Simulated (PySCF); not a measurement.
**Single-point calculation, with input and output: C2H7P**

- system: C2H7P (dimethylphosphine), SMILES CPC
- method: TPSS/6-311+G**, RKS (PySCF 2.14.0)

The geometry comes from this level: PBE0-D4/def2-TZVP.

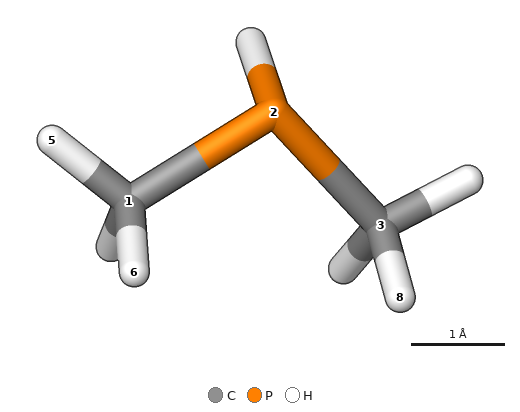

Fig. 1: The structure as given in the input (stick view, seen at a tilt; atoms are numbered from 1 in the order of the input). Bond lengths as drawn: C–H 1.09 Å, C–P 1.84 Å and H–P 1.42 Å.

Results in brief:

- outcome: converged
- total energy: −421.845939 hartree
- basis functions: 116
- HOMO: −5.68 eV
- LUMO: −0.38 eV
- dipole moment: 1.38 D
- hardware: 1 thread of AMD EPYC (Zen 3), 192 GiB of memory available, shared host
- wall time: 46 s
- peak memory: 0.68 GiB

Input (calc.py):
```python
# dimethylphosphine
from pyscf import gto, dft

system = gto.Mole()
system.atom = '''
C     -1.776135     1.063443    -1.723865
P      1.212713     1.610028    -0.019067
C      1.228039    -1.154094     2.101716
H     -1.975161    -0.872619    -2.408872
H     -1.896321     2.360022    -3.324028
H     -3.351524     1.487366    -0.459241
H      2.851786     0.598741    -1.892428
H     -0.171587    -0.859636     3.590045
H      3.075416    -1.309958     3.006705
H      0.802793    -2.923312     1.128979
'''
system.unit = 'bohr'
system.verbose = 4
system.max_memory = 1860
system.charge = 0
system.basis = '6-311+g**'
system.build()

calc0 = dft.RKS(system, xc='tpss')
calc0.grids.level = 5
calc0.conv_tol = 1e-10
calc0.kernel()
if not calc0.converged:
    calc0 = calc0.newton().run(calc0.mo_coeff, calc0.mo_occ)

e_tot = calc0.e_tot
print('E = %.10f Eh' % e_tot)
```

Run as:
```bash
OMP_NUM_THREADS=1 python calc.py
```

Log:
```
PySCF version 2.14.0

[INPUT] num. atoms = 10
[INPUT] num. electrons = 34
[INPUT] charge = 0
[INPUT] spin (= nelec alpha-beta = 2S) = 0
[INPUT] symmetry False subgroup None
[INPUT] Mole.unit = bohr
[INPUT] Symbol           X                Y                Z      unit          X                Y                Z       unit  Magmom
[INPUT]  1 C     -0.939890165517   0.562749800712  -0.912230072703 AA   -1.776135000000   1.063443000000  -1.723865000000 Bohr   0.0
[INPUT]  2 P      0.641740082986   0.851990126543  -0.010089821881 AA    1.212713000000   1.610028000000  -0.019067000000 Bohr   0.0
[INPUT]  3 C      0.649850252921  -0.610720244060   1.112180211026 AA    1.228039000000  -1.154094000000   2.101716000000 Bohr   0.0
[INPUT]  4 H     -1.045210189098  -0.461770088616  -1.274720166423 AA   -1.975161000000  -0.872619000000  -2.408872000000 Bohr   0.0
[INPUT]  5 H     -1.003489857789   1.248869859670  -1.758999866060 AA   -1.896321000000   2.360022000000  -3.324028000000 Bohr   0.0
[INPUT]  6 H     -1.773550122651   0.787080191497  -0.243019871520 AA   -3.351524000000   1.487366000000  -0.459241000000 Bohr   0.0
[INPUT]  7 H      1.509100161621   0.316840092443  -1.001429770907 AA    2.851786000000   0.598741000000  -1.892428000000 Bohr   0.0
[INPUT]  8 H     -0.090799930090  -0.454899780886   1.899770000177 AA   -0.171587000000  -0.859636000000   3.590045000000 Bohr   0.0
[INPUT]  9 H      1.627440061299  -0.693199920862   1.591079765959 AA    3.075416000000  -1.309958000000   3.006705000000 Bohr   0.0
[INPUT] 10 H      0.424819760686  -1.546950090809   0.597429958407 AA    0.802793000000  -2.923312000000   1.128979000000 Bohr   0.0

nuclear repulsion = 113.554261930993
number of shells = 62
number of NR pGTOs = 175
number of NR cGTOs = 116
basis = 6-311+g**
ecp = {}

******** <class 'pyscf.dft.rks.RKS'> ********
method = RKS
initial guess = minao
damping factor = 0
level_shift factor = 0
DIIS = <class 'pyscf.scf.diis.CDIIS'>
diis_start_cycle = 1
diis_space = 8
diis_damp = 0
SCF conv_tol = 1e-10
SCF conv_tol_grad = None
SCF max_cycles = 50
direct_scf = True
direct_scf_tol = 1e-13
XC library pyscf.dft.libxc version 7.0.0
    S. Lehtola, C. Steigemann, M. J.T. Oliveira, and M. A.L. Marques.,  SoftwareX 7, 1–5 (2018)
XC functionals = tpss
    J. Tao, J. P. Perdew, V. N. Staroverov, and G. E. Scuseria.,  Phys. Rev. Lett. 91, 146401 (2003)
    J. Tao, J. P. Perdew, V. N. Staroverov, and G. E. Scuseria.,  Phys. Rev. Lett. 91, 146401 (2003)
radial grids:
    Treutler-Ahlrichs [JCP 102, 346 (1995); DOI:10.1063/1.469408] (M4) radial grids

becke partition: Becke, JCP 88, 2547 (1988); DOI:10.1063/1.454033
pruning grids: <function nwchem_prune>
grids dens level: 5
symmetrized grids: False
atomic radii adjust function: <function treutler_atomic_radii_adjust>
small_rho_cutoff = 0
Set gradient conv threshold to 1e-05
Initial guess from minao.
tot grids = 294328
init E= -421.71357071486
  HOMO = -0.270995382794278  LUMO = -0.0413269734033794  gap/eV = 6.24960
cycle= 1 E= -421.786982505833  delta_E= -0.0734  |g|= 0.486  |ddm|= 2.34
  HOMO = -0.172305700953813  LUMO = 0.00176197888587233  gap/eV = 4.73662
cycle= 2 E= -421.718489848531  delta_E= 0.0685  |g|= 0.68  |ddm|= 0.913
  HOMO = -0.203408798336244  LUMO = -0.0137457677883668  gap/eV = 5.16099
cycle= 3 E= -421.844840256558  delta_E= -0.126  |g|= 0.0571  |ddm|= 0.637
  HOMO = -0.210780560790081  LUMO = -0.0143070606401721  gap/eV = 5.34632
cycle= 4 E= -421.845798371862  delta_E= -0.000958  |g|= 0.0198  |ddm|= 0.143
  HOMO = -0.208426282155972  LUMO = -0.0140122104772631  gap/eV = 5.29028
cycle= 5 E= -421.84593573415  delta_E= -0.000137  |g|= 0.00357  |ddm|= 0.0431
  HOMO = -0.208642040799482  LUMO = -0.0141261573044007  gap/eV = 5.29305
cycle= 6 E= -421.845938582834  delta_E= -2.85e-06  |g|= 0.000753  |ddm|= 0.0053
  HOMO = -0.208574916503557  LUMO = -0.0140991029157289  gap/eV = 5.29196
cycle= 7 E= -421.845938753495  delta_E= -1.71e-07  |g|= 0.000135  |ddm|= 0.00129
  HOMO = -0.208604249704973  LUMO = -0.0141089748651297  gap/eV = 5.29249
cycle= 8 E= -421.845938759258  delta_E= -5.76e-09  |g|= 3.8e-05  |ddm|= 0.000239
  HOMO = -0.208598273401221  LUMO = -0.0141078450808922  gap/eV = 5.29235
cycle= 9 E= -421.845938759624  delta_E= -3.66e-10  |g|= 8.81e-06  |ddm|= 5.39e-05
  HOMO = -0.208599402112897  LUMO = -0.0141079364584245  gap/eV = 5.29238
cycle= 10 E= -421.845938759646  delta_E= -2.24e-11  |g|= 1.98e-06  |ddm|= 1.71e-05
  HOMO = -0.208598782707515  LUMO = -0.0141078123676318  gap/eV = 5.29237
```

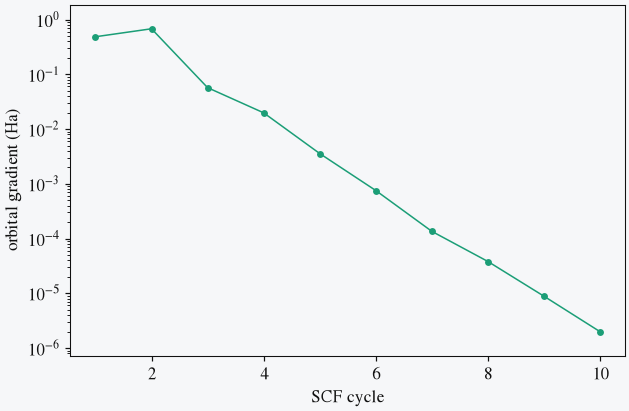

Fig. 2: Convergence of the self-consistent field: orbital gradient against the SCF cycle. The residual falls almost steadily, with no more than small rises.

```
Extra cycle  E= -421.845938759646  delta_E= 4.55e-13  |g|= 2.39e-06  |ddm|= 6.25e-06
converged SCF energy = -421.845938759646
E = -421.8459387596 Eh
```

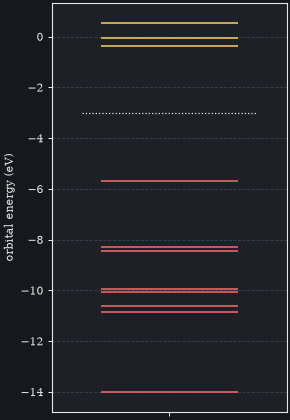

Fig. 3: Orbital energies near the frontier; the dotted line parts filled from empty levels, and levels within 0.02 eV of each other stand side by side. Highest filled −5.68 eV, lowest empty −0.38 eV, 5.30 eV apart.
